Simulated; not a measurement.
# Lattice vibrations of CaF₂ along high-symmetry lines

Fluorite (CaF₂) in the cubic space group Fm3̄m; a = 5.439 Å. Frequencies computed with r²SCAN from displaced atoms in supercells that cover a 6 × 6 × 6 mesh of wavevectors (a plane-wave cutoff of 500 eV and 6 × 6 × 6 k-points for the unit cell), at the computed lattice constants.

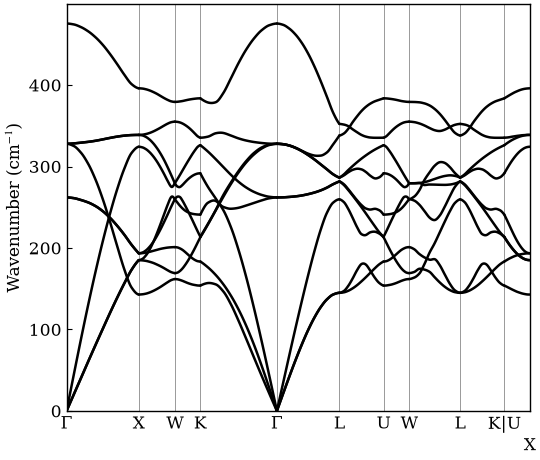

**What do the slopes of the acoustic branches at Γ tell?** The slopes of the acoustic branches next to Γ give speeds of sound towards X of 3.3 km/s for the two transverse waves and 7.3 km/s for the longitudinal one.

**Which of the acoustic branches coincide along a line from Γ?** Along Γ–L, for example, the two lowest branches coincide: they are the transverse acoustic pair, which reaches 145 cm⁻¹ at L.

**How many atoms does the primitive cell hold, judging by the number of branches?** Three: there are 9 branches, three for each atom.

**What is the highest frequency on the path, in cm⁻¹ and in meV?** 476 cm⁻¹, which is 59.0 meV.

Close to Γ the long-range electric field of the longitudinal optical vibrations matters: towards X the highest mode starts at 476 cm⁻¹, while without that field no zone-centre mode would lie above 328 cm⁻¹.

The run (finite-displacement phonons and thermal conductivity, r2SCAN, CaF2, 3 atoms in the unit cell, k-mesh 6×6×6, cutoff 500 eV, q-mesh 6×6×6, third-order supercell 3×3×3, dense mesh 19×19×19) took 9.1 min on 1 × NVIDIA GB200 with 18 threads of Arm Neoverse V2, shared host.
